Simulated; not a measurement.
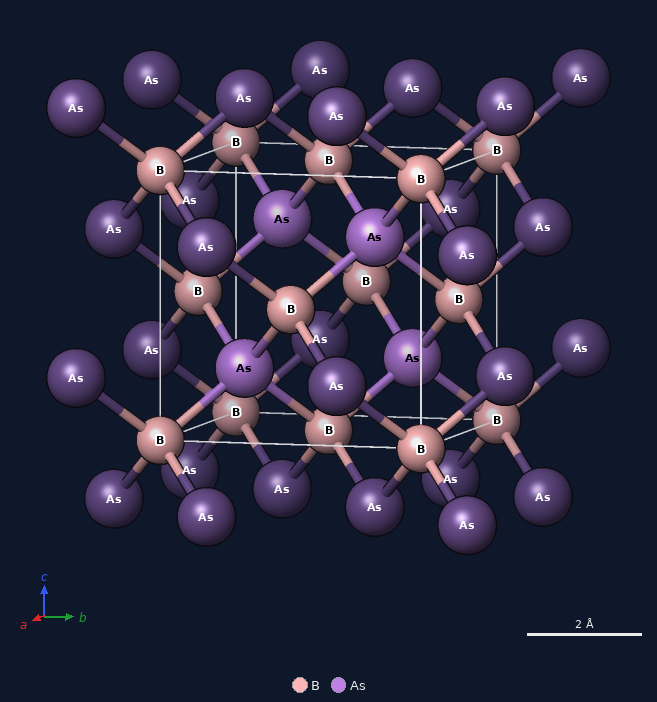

**Figure 1.** The input geometry (ball-and-stick view of the cell 4 times as large as that of the calculation, set on its symmetry axes, seen slightly off an axis; neighbours outside the cell are drawn fainter). Near neighbours in the crystal (not all of them lie inside the picture): B has 4 As at 2.07 Å; As has 4 B at 2.07 Å.

**BAs: field-gradient calculation**

BAs (2 atoms in the cell), computed with DFT, LDA, plane-wave PAW, default files, scalar-relativistic, frozen cores, no spin polarisation.

It belongs to a series of runs on one base structure; here: functional LDA at the relaxed positions.

Input file
```yaml
crystal:
  lattice:
    - [0.0, 2.3885, 2.3885]
    - [2.3885, 0.0, 2.3885]
    - [2.3885, 2.3885, 0.0]
  atoms:
    - { symbol: B, position: [0.0, 0.0, 0.0] }
    - { symbol: As, position: [0.25, 0.25, 0.25] }
kpoints:
  mp_grid: { grid: [16, 16, 16] }
scf:
  occupations: { method: fermi_dirac, width: 0.02 }
hamiltonian:
  xc: lda
  pseudopotentials: { kind: paw, frozen_core: stored }
output:
  forces: true
  stress: true
  populations: true
  efg: { quadrupole_moments_barn: { B: 0.04059, As: 0.311 } }
```

Machine: 1 thread of Intel Xeon @ 2.50GHz (Skylake/Cascade Lake), 189 GiB of memory available, shared host.

Run as:
```bash
dft run input.yaml --threads 1 --pin off --max-ram 3072MiB --backend cpu --events-out ev --progress --plain --runs-dir out
```

Output
```
Warning: [file] the record states the generating functional pbe (its physics header spells it `PBE`), which answers neither for hamiltonian.xc's functional nor for the lda family's, and the run keeps its frozen core as the file was made (hamiltonian.pseudopotentials.frozen_core says where one is remade) — results may be inconsistent (PPs are generated against a specific XC)
Warning: [file] the record states the generating functional pbe (its physics header spells it `PBE`), which answers neither for hamiltonian.xc's functional nor for the lda family's, and the run keeps its frozen core as the file was made (hamiltonian.pseudopotentials.frozen_core says where one is remade) — results may be inconsistent (PPs are generated against a specific XC)
Engine: dft, x86_64-unknown-linux-gnu
Pseudopotentials: kind: paw
Pseudopotential: B, paw, valence charge 3, recommended cutoff 420 eV (normal), B.paw
Pseudopotential: As, paw, valence charge 15, recommended cutoff 420 eV (normal), As.paw
Functional definition: SPW92
  exchange = slater_x
  correlation = pw_c
Crystal: 2 atoms, lattice volume = 27.252 Å³
Basis set: ecut = 420 eV, 531 PW (Γ)
Bands: 13, of which v1, the nominal top of the filled ones, is band 9 counted from 1 (8 counted from 0)
Symmetry: 24 space group operations
Space group: F-43m (ITA 216), of the structure as read, at distance tolerance 3.0e-5 Å
k-points: 145 of 4096 (time reversal used)
Non-local potential: B, projectors of the file, l = 0: 2, l = 1: 2, l = 2: 1
Non-local potential: As, projectors of the file, l = 0: 2, l = 1: 2, l = 2: 3, l = 3: 1
PAW form: soft (Blöchl's): semilocal exchange-correlation on the pseudo side does not see the compensation charge
PAW frozen core: B, as the file was generated: the input asks for it (`frozen_core: stored`)
PAW frozen core: As, as the file was generated: the input asks for it (`frozen_core: stored`)
PAW one-centre angular grid: B, 110 points (default); XC on 64 Gauss nodes
PAW one-centre angular grid: As, 590 points (default); XC on 64 Gauss nodes
Initial density: superposition of atomic densities (neutral atoms: chi_scale 0, normalization atom), corrected by the library's trained network
Initial wavefunctions: pseudopotential atomic-orbital guess
Functional: x = slater, c = lda
SCF iter   1: F=—  HF=-4923.531901 eV  |F-HF|=—  |Δ(HF+E_count)|=         —  Δρ=6.71e-3  dr2=1.34e-2  ethr=1.77e-3  ⟨swp⟩=5.8  Hψ=10533  notcnv=0
preconditioner: auto → none  [insulator: Δε(μ)=1.135 eV  Ē_g=12.354 eV  σ=0.020 eV  W_gap=1.00  n_scr=8 (ndim 8)  ℏωp=20.1 eV  f_vac=0.001  D(μ)=0.00/eV (n_scr^D=0)  ε∞_Penn≈3.7]
SCF iter   2: F=—  HF=-4923.526727 eV  |F-HF|=—  |Δ(HF+E_count)|=   5.17e-3  Δρ=1.85e-3  dr2=5.28e-4  ethr=7.44e-5  ⟨swp⟩=2.7  Hψ=3936  notcnv=0
SCF iter   3: F=—  HF=-4923.526463 eV  |F-HF|=—  |Δ(HF+E_count)|=   2.65e-4  Δρ=8.49e-4  dr2=1.09e-4  ethr=2.93e-6  ⟨swp⟩=2.0  Hψ=3767  notcnv=0
SCF iter   4: F=—  HF=-4923.526433 eV  |F-HF|=—  |Δ(HF+E_count)|=   2.94e-5  Δρ=2.28e-4  dr2=6.60e-6  ethr=6.05e-7  ⟨swp⟩=2.2  Hψ=2480  notcnv=0
SCF iter   5: F=—  HF=-4923.526432 eV  |F-HF|=—  |Δ(HF+E_count)|=   1.22e-6  Δρ=2.06e-5  dr2=1.05e-7  ethr=3.67e-8  ⟨swp⟩=2.0  Hψ=2954  notcnv=0
SCF iter   6: F=-4923.526432 eV  HF=-4923.526432 eV  |F-HF|=1.73e-10  |Δ(HF+E_count)|=   3.23e-9  Δρ=2.45e-6  dr2=6.70e-10  ethr=5.56e-10  ⟨swp⟩=4.1  Hψ=5739  notcnv=0
SCF 1 converged in 6 iterations: F = -4923.526432 eV  dr2 = 6.70e-10
  greatest PAW one-centre occupation: 0.999 electrons in one spin orbital (limit 2), on the As atom at site 1 (counted from 0), in its partial waves of l = 2
SCF converged after 6 iterations
Free energy (F): -4923.526432 eV
Harris-Foulkes:  -4923.526432 eV  (|F-HF|=1.73e-10)
Internal energy: -4923.526432 eV  (E = F + TS)
E sigma→0 (E₀):  -4923.526432 eV
Fermi energy:    11.412871 eV
--- Per-component energies (eV) ---
  E_band       = -214.777236
  E_kinetic    = 152.638794
  E_local      = -1695.680626  (includes V_loc(G=0)·N_el)
  E_nonlocal   = -656.760500
  E_hartree    = 941.546421
  E_xc         = -111.199758
  E_vxc        = -118.043730  (∫ρ·V_xc dr)
  E_paw        = -1828.295773  (= ΣΔE_a)
  E_vpaw       = 219.975981  (= ΣTr[D̂ρ^β])
  E_aug_tail   = 0.000007  (compensation charges beyond the density's cutoff)
  E_ewald      = -1725.774997
  E_smearing   = -0.000000  (= −TS)
  E_closure    = 0.000000  (closes the sum)
  Σ components = -4923.526432   (vs F -4923.526432, Δ=0.00e0)
--- Forces (eV/Å), atoms counted from 1 ---
  atom   1  B      0.00000000     0.00000000     0.00000000
  atom   2  As     0.00000000    -0.00000000     0.00000000
  max |Σ_I F_I| component: 5.63e-16 eV/Å
--- Stress (GPa, compression-positive) ---
       -3.723587      -0.000000      -0.000000
        0.000000      -3.723587       0.000000
       -0.000000       0.000000      -3.723587
  P = ⅓ Tr σ = -3.7236 GPa (-37.236 kbar)
--- PAW observables at the nuclei: V_zz in 10²¹ V/m², potentials from the cell's mean, atoms counted from 1 ---
  atom   1  B  V_zz =    -0.000000   η = 0.0000   by run symmetry: forbidden   C_q = -0.0000 MHz
            electrostatic potential = -326.667684 V   contact ρ = none
  atom   2  As V_zz =    -0.000000   η = 0.0000   by run symmetry: forbidden   C_q = -0.0000 MHz
            electrostatic potential = -4516.187704 V   contact ρ = none
--- Band table (eV; the first three rows and the last of 145) ---
  k-point 0: bands = ["-24.9214", "-24.9214", "-24.9214", "-24.8981", "-24.8981", "-4.5470", "10.8507", "10.8507", "10.8507", "14.1032", "14.1032", "14.1032", "15.5182"]
  k-point 1: bands = ["-24.9213", "-24.9211", "-24.9211", "-24.8981", "-24.8981", "-4.4829", "10.2188", "10.7219", "10.7219", "14.2197", "14.2720", "14.2720", "15.8808"]
  k-point 2: bands = ["-24.9209", "-24.9202", "-24.9202", "-24.8981", "-24.8981", "-4.2917", "8.8943", "10.4132", "10.4132", "14.2098", "14.6785", "14.6785", "16.7838"]
  k-point 144: bands = ["-24.9178", "-24.9142", "-24.9056", "-24.9009", "-24.8950", "-0.2669", "2.9280", "5.3492", "5.6466", "16.0495", "16.7111", "17.5551", "17.9048"]
--- Löwdin populations: 2 sites ---
  site symbol       q [e]
     0      B      3.5638
     1     As     14.3993
  spilling = 0.002048 (of n_electrons = 18.000000)
```

File populations.tsv
```
# site	symbol	l	j	q
# orbitals = lowdin
# n_electrons = 18.000000
# spilling = 0.002048
0	B	0_2S	-	0.905848
0	B	1_2P	-	2.657972
1	As	0_4S	-	1.313301
1	As	1_4P	-	3.092350
1	As	2_3D	-	9.993657
```

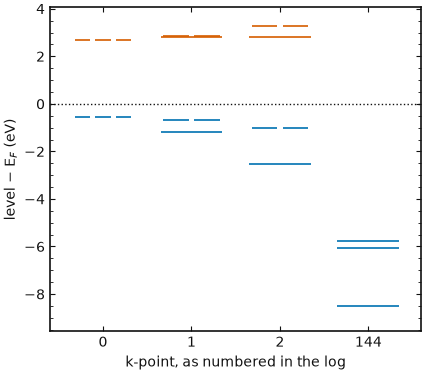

**Figure 2.** Kohn–Sham levels near the Fermi level (dotted) at the few k-points that the log prints; levels within 0.02 eV of each other stand side by side. Among these points the highest filled and lowest empty levels are 3.25 eV apart; the gap on the full mesh, 1.14 eV, has an edge at a point that isn't printed.

Summary

- outcome: converged
- space group (tolerance 0.01 Å): F-43m (216)
- electrons treated: 18
- free energy: −4923.5264 eV
- Fermi energy: 11.413 eV
- gap on the k-point mesh: 1.14 eV
- pressure: −3.72 GPa
- field gradient V_zz (10²¹ V/m²): zero at all sites
- largest force (length of the vector), held atoms and coordinates included: under 0.001 eV/Å
- wall time: 13 s
- peak memory: 0.37 GiB

Notes

Warnings of the run: the PAW datasets were made with another functional.
